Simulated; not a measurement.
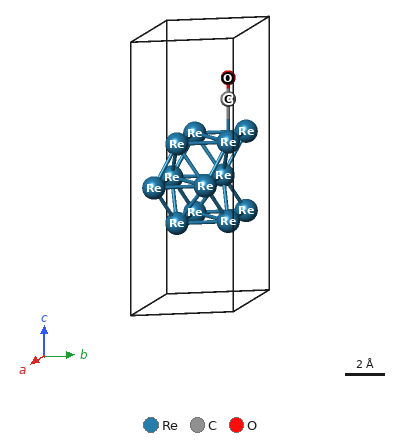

Fig. 1: The starting structure (ball-and-stick view of the cell of the calculation, with the vacuum cut short, seen slightly off an axis). An atom can appear more than once, as a periodic image. Near neighbours in the periodic cell (some may lie outside the picture): Re has 9 Re at 2.66 to 2.74 Å; Re has 12 Re at 2.66 to 2.74 Å; Re has 1 C at 2.32 Å and 9 Re at 2.66 to 2.74 Å; C has 1 O at 1.15 Å and 1 Re at 2.32 Å; O has 1 C at 1.15 Å.

# Re12CO: geometry relaxation (part 1 of 3)

System: Re12CO (slab, 14 atoms in the cell).
Method: DFT LDA, scalar-relativistic, plane waves, PAW, no spin polarisation.

The structure derives from an entry of the Crystallography Open Database. The input holds or restrains some coordinates. Forces given for the steps count only the free coordinates.

Output:
```
Engine: dft, x86_64-unknown-linux-gnu
Pseudopotentials: kind: paw
Pseudopotential: Re, paw, valence charge 15, recommended cutoff 420 eV (normal), Re.paw
Pseudopotential: C, paw, valence charge 4, recommended cutoff 420 eV (normal), C.paw
Pseudopotential: O, paw, valence charge 6, recommended cutoff 420 eV (normal), O.paw
Functional definition: SPW92
  exchange = slater_x
  correlation = pw_c
Crystal: 14 atoms, lattice volume = 637.705 Å³
Basis set: ecut = 420 eV, 12401 PW (Γ)
Bands: 114, of which v1, the nominal top of the filled ones, is band 95 counted from 1 (94 counted from 0)
Symmetry: 6 space group operations
Space group: P3m1 (ITA 156), of the structure as read, at distance tolerance 8.6e-5 Å
k-points: 7 of 36 (time reversal used)
Non-local potential: Re, projectors of the file, l = 0: 3, l = 1: 2, l = 2: 2, l = 3: 1
Non-local potential: C, projectors of the file, l = 0: 2, l = 1: 2, l = 2: 1
Non-local potential: O, projectors of the file, l = 0: 2, l = 1: 2, l = 2: 1
PAW form: soft (Blöchl's): semilocal exchange-correlation on the pseudo side does not see the compensation charge
PAW frozen core: Re, regenerated for the run's functional, and the local potential with it (the file was generated under x = pbe(κ = 0.804, μ = 0.2195149727645171), c = pbe(β = 0.06672455060314922))
PAW frozen core: C, regenerated for the run's functional, and the local potential with it (the file was generated under x = pbe(κ = 0.804, μ = 0.2195149727645171), c = pbe(β = 0.06672455060314922))
PAW frozen core: O, regenerated for the run's functional, and the local potential with it (the file was generated under x = pbe(κ = 0.804, μ = 0.2195149727645171), c = pbe(β = 0.06672455060314922))
PAW one-centre angular grid: Re, 590 points (default); XC on 64 Gauss nodes
PAW one-centre angular grid: C, 110 points (default); XC on 64 Gauss nodes
PAW one-centre angular grid: O, 110 points (default); XC on 64 Gauss nodes
Initial density: superposition of atomic densities (neutral atoms: chi_scale 0, normalization atom), corrected by the library's trained network
Initial wavefunctions: pseudopotential atomic-orbital guess
Functional: x = slater, c = lda
SCF iter   1: F=—  HF=-128078.365476 eV  |F-HF|=—  |Δ(HF+E_count)|=         —  Δρ=1.03e-2  dr2=6.36e0  ethr=1.77e-3  p=0.016 e·Å  D=4.42e-3 V/Å  ΔV_dip=-0.11 eV  dr2_dipole=9.37e-1  V_vac-E_F(+/−)=5.49/5.60 eV  ⟨swp⟩=10.3  Hψ=4152  notcnv=0
efield: sawtooth ramp at fractional position 0.9537 (placed from the atoms, in the widest stretch of the axis that holds none; the zero of the levels goes with the place), width 0.1000; the density the first Hamiltonian is built on has a dipole p = 0.016 e·Å; the dipole correction subtracts the counter field D = 4.42e-3 V/Å, which shifts the + side's vacuum level by -0.11 eV against the − side's; the planar-averaged density in the ramp window peaks in size at 3.4e-5 e/Å³
preconditioner: auto → LDOS  [metal: Δε(μ)=0.008 eV  Ē_g=5.282 eV  σ=0.100 eV  W_gap=0.04  n_scr=106 (ndim 8)  ℏωp=14.1 eV  f_vac=0.627  D(μ)=20.42/eV (n_scr^D=138)  β→1.0]
SCF iter   2: F=—  HF=-128078.117036 eV  |F-HF|=—  |Δ(HF+E_count)|=   2.48e-1  Δρ=4.56e-3  dr2=7.53e-1  ethr=1.77e-3  p=0.039 e·Å  D=1.11e-2 V/Å  ΔV_dip=-0.27 eV  dr2_dipole=1.80e-1  V_vac-E_F(+/−)=5.24/5.51 eV  ⟨swp⟩=2.1  Hψ=975  notcnv=0  defer=54
SCF iter   3: F=—  HF=-128078.105126 eV  |F-HF|=—  |Δ(HF+E_count)|=   1.19e-2  Δρ=2.63e-3  dr2=2.08e-1  ethr=3.96e-4  p=0.027 e·Å  D=7.65e-3 V/Å  ΔV_dip=-0.19 eV  dr2_dipole=1.58e-2  V_vac-E_F(+/−)=5.31/5.50 eV  ⟨swp⟩=2.0  Hψ=1091  notcnv=0  defer=71
SCF iter   4: F=—  HF=-128078.090913 eV  |F-HF|=—  |Δ(HF+E_count)|=   1.42e-2  Δρ=7.78e-4  dr2=1.37e-2  ethr=1.10e-4  p=0.029 e·Å  D=8.14e-3 V/Å  ΔV_dip=-0.20 eV  dr2_dipole=2.97e-3  V_vac-E_F(+/−)=5.25/5.45 eV  ⟨swp⟩=2.0  Hψ=1042  notcnv=0  defer=71
SCF iter   5: F=—  HF=-128078.090616 eV  |F-HF|=—  |Δ(HF+E_count)|=   2.97e-4  Δρ=2.60e-4  dr2=2.05e-3  ethr=7.21e-6  p=0.024 e·Å  D=6.80e-3 V/Å  ΔV_dip=-0.17 eV  dr2_dipole=2.68e-4  V_vac-E_F(+/−)=5.27/5.43 eV  ⟨swp⟩=2.1  Hψ=1258  notcnv=0  defer=68
SCF iter   6: F=—  HF=-128078.090581 eV  |F-HF|=—  |Δ(HF+E_count)|=   3.48e-5  Δρ=1.15e-4  dr2=2.93e-4  ethr=1.08e-6  p=0.023 e·Å  D=6.58e-3 V/Å  ΔV_dip=-0.16 eV  dr2_dipole=7.00e-5  V_vac-E_F(+/−)=5.27/5.43 eV  ⟨swp⟩=2.3  Hψ=1006  notcnv=0  defer=68
SCF iter   7: F=—  HF=-128078.090574 eV  |F-HF|=—  |Δ(HF+E_count)|=   6.72e-6  Δρ=3.47e-5  dr2=4.79e-5  ethr=1.54e-7  p=0.023 e·Å  D=6.40e-3 V/Å  ΔV_dip=-0.16 eV  dr2_dipole=3.25e-6  V_vac-E_F(+/−)=5.27/5.42 eV  ⟨swp⟩=2.0  Hψ=1045  notcnv=0  defer=68
SCF iter   8: F=-128078.090575 eV  HF=-128078.090575 eV  |F-HF|=5.61e-7  |Δ(HF+E_count)|=   1.14e-6  Δρ=1.17e-5  dr2=2.21e-6  ethr=1.18e-8  p=0.022 e·Å  D=6.38e-3 V/Å  ΔV_dip=-0.16 eV  dr2_dipole=1.56e-7  V_vac-E_F(+/−)=5.27/5.42 eV  ⟨swp⟩=23.1  Hψ=8167  notcnv=0
SCF 1 converged in 8 iterations: F = -128078.090575 eV  dr2 = 2.21e-6
  Residual-converged pass: ⟨swp⟩=1.0  Hψ=826  notcnv=0  max |occ|·‖R‖ = 7.1e-9 eV (tolerance 1.0e-8 eV)  dr2=2.21e-6  dr2_onsite=1.32e-8  max |Δocc| = 1.3e-10
  greatest PAW one-centre occupation: 0.999 electrons in one spin orbital (limit 2), on the Re atom at site 4 (counted from 0), in its partial waves of l = 0
relax step   1: F+E_penalty+E_count = -128078.09057473 eV  Δ(F+E_penalty+E_count) = +0.000e0 eV  max|allowed force component| = 3.382e0 eV/Å  Δτ_max = 0.0000 Å  (8 SCF iters, dr2 threshold 2.25e-5 eV, accepted)
Initial density: handed on by an earlier stage of this run
Initial wavefunctions: those handed on with the density
iter 1 solved again at ethr=1.82e-3 eV; its pass at ethr=3.10e-3 eV (dr2=3.46e0 eV) is discarded
SCF iter   1: F=—  HF=-128079.215516 eV  |F-HF|=—  |Δ(HF+E_count)|=         —  Δρ=1.49e-2  dr2=3.51e0  ethr=1.82e-3  p=0.022 e·Å  D=6.38e-3 V/Å  ΔV_dip=-0.16 eV  dr2_dipole=8.03e-1  V_vac-E_F(+/−)=5.27/5.43 eV  ⟨swp⟩=1.7  Hψ=3018  notcnv=0  defer=47
efield: sawtooth ramp at fractional position 0.9537 (handed on by an earlier solve), width 0.1000; the density the first Hamiltonian is built on has a dipole p = 0.022 e·Å; the dipole correction subtracts the counter field D = 6.38e-3 V/Å, which shifts the + side's vacuum level by -0.16 eV against the − side's; the planar-averaged density in the ramp window peaks in size at 1.4e-6 e/Å³
preconditioner: auto → LDOS  [metal: Δε(μ)=0.029 eV  Ē_g=5.288 eV  σ=0.100 eV  W_gap=0.16  n_scr=106 (ndim 8)  ℏωp=14.1 eV  f_vac=0.628  D(μ)=17.32/eV (n_scr^D=94)  β→1.0]
SCF iter   2: F=—  HF=-128078.946508 eV  |F-HF|=—  |Δ(HF+E_count)|=   2.69e-1  Δρ=6.06e-3  dr2=3.93e-1  ethr=1.82e-3  p=-0.059 e·Å  D=-1.69e-2 V/Å  ΔV_dip=0.41 eV  dr2_dipole=7.25e-3  V_vac-E_F(+/−)=5.80/5.39 eV  ⟨swp⟩=2.9  Hψ=1148  notcnv=0  defer=47
SCF iter   3: F=—  HF=-128078.870839 eV  |F-HF|=—  |Δ(HF+E_count)|=   7.57e-2  Δρ=2.34e-3  dr2=7.06e-2  ethr=2.07e-4  p=-0.065 e·Å  D=-1.83e-2 V/Å  ΔV_dip=0.45 eV  dr2_dipole=3.98e-3  V_vac-E_F(+/−)=5.84/5.39 eV  ⟨swp⟩=3.0  Hψ=1674  notcnv=0  defer=63
SCF iter   4: F=—  HF=-128078.860234 eV  |F-HF|=—  |Δ(HF+E_count)|=   1.06e-2  Δρ=4.69e-4  dr2=5.91e-3  ethr=3.72e-5  p=-0.069 e·Å  D=-1.96e-2 V/Å  ΔV_dip=0.48 eV  dr2_dipole=1.12e-3  V_vac-E_F(+/−)=5.86/5.38 eV  ⟨swp⟩=2.3  Hψ=1098  notcnv=0  defer=63
SCF iter   5: F=—  HF=-128078.860128 eV  |F-HF|=—  |Δ(HF+E_count)|=   1.05e-4  Δρ=1.46e-4  dr2=3.50e-4  ethr=3.11e-6  p=-0.071 e·Å  D=-2.02e-2 V/Å  ΔV_dip=0.50 eV  dr2_dipole=6.03e-5  V_vac-E_F(+/−)=5.88/5.38 eV  ⟨swp⟩=2.0  Hψ=1219  notcnv=0  defer=63
SCF iter   6: F=-128078.860041 eV  HF=-128078.860103 eV  |F-HF|=6.17e-5  |Δ(HF+E_count)|=   2.54e-5  Δρ=5.47e-5  dr2=7.23e-5  ethr=5.26e-8  p=-0.072 e·Å  D=-2.05e-2 V/Å  ΔV_dip=0.50 eV  dr2_dipole=1.18e-5  V_vac-E_F(+/−)=5.88/5.38 eV  ⟨swp⟩=23.6  Hψ=9549  notcnv=0
SCF 2 converged in 6 iterations: F = -128078.860041 eV  dr2 = 7.23e-5
relax step   2: F+E_penalty+E_count = -128078.86004147 eV  Δ(F+E_penalty+E_count) = -7.695e-1 eV  max|allowed force component| = 8.539e-1 eV/Å  Δτ_max = 0.1949 Å  (6 SCF iters, dr2 threshold 1.00e-4 eV, accepted)
iter 1 solved again at ethr=5.38e-4 eV; its pass at ethr=3.10e-3 eV (dr2=1.02e0 eV) is discarded
SCF iter   1: F=—  HF=-128078.971129 eV  |F-HF|=—  |Δ(HF+E_count)|=         —  Δρ=1.12e-2  dr2=1.03e0  ethr=5.38e-4  p=-0.072 e·Å  D=-2.05e-2 V/Å  ΔV_dip=0.50 eV  dr2_dipole=1.41e-1  V_vac-E_F(+/−)=5.90/5.40 eV  ⟨swp⟩=1.9  Hψ=3078  notcnv=0  defer=34
efield: sawtooth ramp at fractional position 0.9537 (handed on by an earlier solve), width 0.1000; the density the first Hamiltonian is built on has a dipole p = -0.072 e·Å; the dipole correction subtracts the counter field D = -2.05e-2 V/Å, which shifts the + side's vacuum level by +0.50 eV against the − side's; the planar-averaged density in the ramp window peaks in size at 1.8e-6 e/Å³
preconditioner: auto → LDOS  [metal: Δε(μ)=0.024 eV  Ē_g=5.721 eV  σ=0.100 eV  W_gap=0.13  n_scr=106 (ndim 8)  ℏωp=14.3 eV  f_vac=0.633  D(μ)=17.71/eV (n_scr^D=106)  β→1.0]
SCF iter   2: F=—  HF=-128078.893891 eV  |F-HF|=—  |Δ(HF+E_count)|=   7.72e-2  Δρ=3.55e-3  dr2=2.06e-1  ethr=5.38e-4  p=-0.082 e·Å  D=-2.33e-2 V/Å  ΔV_dip=0.57 eV  dr2_dipole=3.20e-2  V_vac-E_F(+/−)=5.89/5.31 eV  ⟨swp⟩=2.0  Hψ=1115  notcnv=0  defer=34
SCF iter   3: F=—  HF=-128078.880171 eV  |F-HF|=—  |Δ(HF+E_count)|=   1.37e-2  Δρ=2.08e-3  dr2=6.80e-2  ethr=1.08e-4  p=-0.083 e·Å  D=-2.34e-2 V/Å  ΔV_dip=0.58 eV  dr2_dipole=5.49e-3  V_vac-E_F(+/−)=5.90/5.33 eV  ⟨swp⟩=2.9  Hψ=1280  notcnv=0  defer=34
SCF iter   4: F=—  HF=-128078.872166 eV  |F-HF|=—  |Δ(HF+E_count)|=   8.01e-3  Δρ=4.58e-4  dr2=3.80e-3  ethr=3.58e-5  p=-0.083 e·Å  D=-2.37e-2 V/Å  ΔV_dip=0.58 eV  dr2_dipole=8.08e-4  V_vac-E_F(+/−)=5.89/5.31 eV  ⟨swp⟩=2.4  Hψ=1069  notcnv=0  defer=34
SCF iter   5: F=—  HF=-128078.872505 eV  |F-HF|=—  |Δ(HF+E_count)|=   3.40e-4  Δρ=1.30e-4  dr2=3.03e-4  ethr=2.00e-6  p=-0.083 e·Å  D=-2.37e-2 V/Å  ΔV_dip=0.58 eV  dr2_dipole=6.21e-5  V_vac-E_F(+/−)=5.88/5.30 eV  ⟨swp⟩=2.7  Hψ=1240  notcnv=0  defer=52
SCF iter   6: F=-128078.872492 eV  HF=-128078.872493 eV  |F-HF|=1.47e-6  |Δ(HF+E_count)|=   1.21e-5  Δρ=3.53e-5  dr2=1.12e-5  ethr=2.40e-8  p=-0.083 e·Å  D=-2.36e-2 V/Å  ΔV_dip=0.58 eV  dr2_dipole=2.57e-7  V_vac-E_F(+/−)=5.88/5.30 eV  ⟨swp⟩=22.4  Hψ=9234  notcnv=0
SCF 3 converged in 6 iterations: F = -128078.872492 eV  dr2 = 1.12e-5
relax step   3: F+E_penalty+E_count = -128078.87249191 eV  Δ(F+E_penalty+E_count) = -1.245e-2 eV  max|allowed force component| = 2.943e-1 eV/Å  Δτ_max = 0.1444 Å  (6 SCF iters, dr2 threshold 4.56e-5 eV, accepted)
SCF iter   1: F=—  HF=-128078.918581 eV  |F-HF|=—  |Δ(HF+E_count)|=         —  Δρ=5.54e-3  dr2=2.16e-1  ethr=1.35e-3  p=-0.083 e·Å  D=-2.36e-2 V/Å  ΔV_dip=0.58 eV  dr2_dipole=2.41e-2  V_vac-E_F(+/−)=5.87/5.29 eV  ⟨swp⟩=3.9  Hψ=1531  notcnv=0  defer=66
efield: sawtooth ramp at fractional position 0.9537 (handed on by an earlier solve), width 0.1000; the density the first Hamiltonian is built on has a dipole p = -0.083 e·Å; the dipole correction subtracts the counter field D = -2.36e-2 V/Å, which shifts the + side's vacuum level by +0.58 eV against the − side's; the planar-averaged density in the ramp window peaks in size at 2.0e-6 e/Å³
preconditioner: auto → LDOS  [metal: Δε(μ)=0.026 eV  Ē_g=5.668 eV  σ=0.100 eV  W_gap=0.15  n_scr=106 (ndim 8)  ℏωp=14.3 eV  f_vac=0.631  D(μ)=17.17/eV (n_scr^D=94)  β→1.0]
SCF iter   2: F=—  HF=-128078.895929 eV  |F-HF|=—  |Δ(HF+E_count)|=   2.27e-2  Δρ=2.02e-3  dr2=6.49e-2  ethr=1.14e-4  p=-0.097 e·Å  D=-2.74e-2 V/Å  ΔV_dip=0.67 eV  dr2_dipole=7.75e-3  V_vac-E_F(+/−)=6.01/5.33 eV  ⟨swp⟩=2.7  Hψ=1272  notcnv=0  defer=68
SCF iter   3: F=—  HF=-128078.889510 eV  |F-HF|=—  |Δ(HF+E_count)|=   6.42e-3  Δρ=9.33e-4  dr2=1.29e-2  ethr=3.42e-5  p=-0.088 e·Å  D=-2.49e-2 V/Å  ΔV_dip=0.61 eV  dr2_dipole=2.00e-3  V_vac-E_F(+/−)=5.94/5.33 eV  ⟨swp⟩=2.7  Hψ=1051  notcnv=0  defer=68
SCF iter   4: F=—  HF=-128078.888136 eV  |F-HF|=—  |Δ(HF+E_count)|=   1.37e-3  Δρ=2.69e-4  dr2=1.41e-3  ethr=6.79e-6  p=-0.087 e·Å  D=-2.48e-2 V/Å  ΔV_dip=0.61 eV  dr2_dipole=2.29e-4  V_vac-E_F(+/−)=5.94/5.34 eV  ⟨swp⟩=2.9  Hψ=1067  notcnv=0  defer=68
SCF iter   5: F=—  HF=-128078.888594 eV  |F-HF|=—  |Δ(HF+E_count)|=   4.58e-4  Δρ=6.74e-5  dr2=1.78e-4  ethr=7.42e-7  p=-0.088 e·Å  D=-2.49e-2 V/Å  ΔV_dip=0.61 eV  dr2_dipole=4.36e-5  V_vac-E_F(+/−)=5.95/5.34 eV  ⟨swp⟩=2.0  Hψ=1063  notcnv=0  defer=68
SCF iter   6: F=—  HF=-128078.888587 eV  |F-HF|=—  |Δ(HF+E_count)|=   7.17e-6  Δρ=2.46e-5  dr2=2.29e-5  ethr=9.36e-8  p=-0.088 e·Å  D=-2.50e-2 V/Å  ΔV_dip=0.61 eV  dr2_dipole=2.00e-6  V_vac-E_F(+/−)=5.95/5.34 eV  ⟨swp⟩=2.4  Hψ=1150  notcnv=0  defer=68
iter 7 did not close the SCF: its close was put off until two iterations running show no level that it waits for move by more than its bar (scf_convergence_deferred on its scf_iter line)
SCF iter   7: F=-128078.888586 eV  HF=-128078.888586 eV  |F-HF|=5.35e-8  |Δ(HF+E_count)|=   5.79e-7  Δρ=8.87e-6  dr2=1.14e-6  ethr=2.91e-9  p=-0.088 e·Å  D=-2.50e-2 V/Å  ΔV_dip=0.61 eV  dr2_dipole=5.77e-8  V_vac-E_F(+/−)=5.95/5.34 eV  ⟨swp⟩=22.7  Hψ=8299  notcnv=0
SCF iter   8: F=-128078.888587 eV  HF=-128078.888587 eV  |F-HF|=8.23e-8  |Δ(HF+E_count)|=   8.30e-7  Δρ=2.23e-6  dr2=5.69e-8  ethr=6.01e-10  p=-0.088 e·Å  D=-2.50e-2 V/Å  ΔV_dip=0.61 eV  dr2_dipole=8.78e-10  V_vac-E_F(+/−)=5.95/5.34 eV  ⟨swp⟩=9.4  Hψ=6497  notcnv=0
SCF 4 converged in 8 iterations: F = -128078.888587 eV  dr2 = 5.69e-8
relax step   4: F+E_penalty+E_count = -128078.88858696 eV  Δ(F+E_penalty+E_count) = -1.610e-2 eV  max|allowed force component| = 8.229e-1 eV/Å  Δτ_max = 0.0801 Å  (8 SCF iters, dr2 threshold 5.52e-6 eV, accepted)
SCF iter   1: F=—  HF=-128078.892786 eV  |F-HF|=—  |Δ(HF+E_count)|=         —  Δρ=6.54e-4  dr2=1.90e-3  ethr=1.10e-5  p=-0.088 e·Å  D=-2.50e-2 V/Å  ΔV_dip=0.61 eV  dr2_dipole=2.23e-4  V_vac-E_F(+/−)=5.96/5.34 eV  ⟨swp⟩=3.0  Hψ=1329  notcnv=0  defer=1
efield: sawtooth ramp at fractional position 0.9537 (handed on by an earlier solve), width 0.1000; the density the first Hamiltonian is built on has a dipole p = -0.088 e·Å; the dipole correction subtracts the counter field D = -2.50e-2 V/Å, which shifts the + side's vacuum level by +0.61 eV against the − side's; the planar-averaged density in the ramp window peaks in size at 1.9e-6 e/Å³
preconditioner: auto → LDOS  [metal: Δε(μ)=0.026 eV  Ē_g=5.679 eV  σ=0.100 eV  W_gap=0.14  n_scr=106 (ndim 8)  ℏωp=14.3 eV  f_vac=0.631  D(μ)=17.42/eV (n_scr^D=94)  β→1.0]
SCF iter   2: F=—  HF=-128078.892342 eV  |F-HF|=—  |Δ(HF+E_count)|=   4.44e-4  Δρ=3.01e-4  dr2=7.34e-4  ethr=1.00e-6  p=-0.078 e·Å  D=-2.23e-2 V/Å  ΔV_dip=0.55 eV  dr2_dipole=8.30e-7  V_vac-E_F(+/−)=5.89/5.34 eV  ⟨swp⟩=3.0  Hψ=1341  notcnv=0  defer=2
SCF iter   3: F=—  HF=-128078.892134 eV  |F-HF|=—  |Δ(HF+E_count)|=   2.08e-4  Δρ=7.59e-5  dr2=4.11e-5  ethr=3.86e-7  p=-0.081 e·Å  D=-2.31e-2 V/Å  ΔV_dip=0.57 eV  dr2_dipole=5.12e-6  V_vac-E_F(+/−)=5.91/5.34 eV  ⟨swp⟩=3.0  Hψ=1175  notcnv=0  defer=2
SCF iter   4: F=-128078.892127 eV  HF=-128078.892128 eV  |F-HF|=5.45e-7  |Δ(HF+E_count)|=   5.71e-6  Δρ=1.74e-5  dr2=2.66e-6  ethr=2.16e-8  p=-0.081 e·Å  D=-2.30e-2 V/Å  ΔV_dip=0.56 eV  dr2_dipole=4.97e-7  V_vac-E_F(+/−)=5.91/5.34 eV  ⟨swp⟩=20.3  Hψ=8893  notcnv=0
SCF 5 converged in 4 iterations: F = -128078.892127 eV  dr2 = 2.66e-6
relax step   5: F+E_penalty+E_count = -128078.89212745 eV  Δ(F+E_penalty+E_count) = -3.540e-3 eV  max|allowed force component| = 4.701e-2 eV/Å  Δτ_max = 0.0119 Å  (4 SCF iters, dr2 threshold 8.04e-5 eV, accepted)
iter 1 solved again at ethr=1.40e-9 eV; its pass at ethr=3.10e-3 eV (dr2=2.66e-6 eV) is discarded
```

Run time: a run of the LDA relaxation behind this (14 atoms in its input) took 2.7 min on 2 threads of Intel Xeon Platinum 8259CL (Skylake/Cascade Lake), with a peak memory of 1.3 GiB. The command was `dft run input.yaml --threads 2 --pin off --max-ram 5120MiB --backend cpu --events-out ev --progress --plain --runs-dir out`. The host was shared with other jobs. The program was a development build.
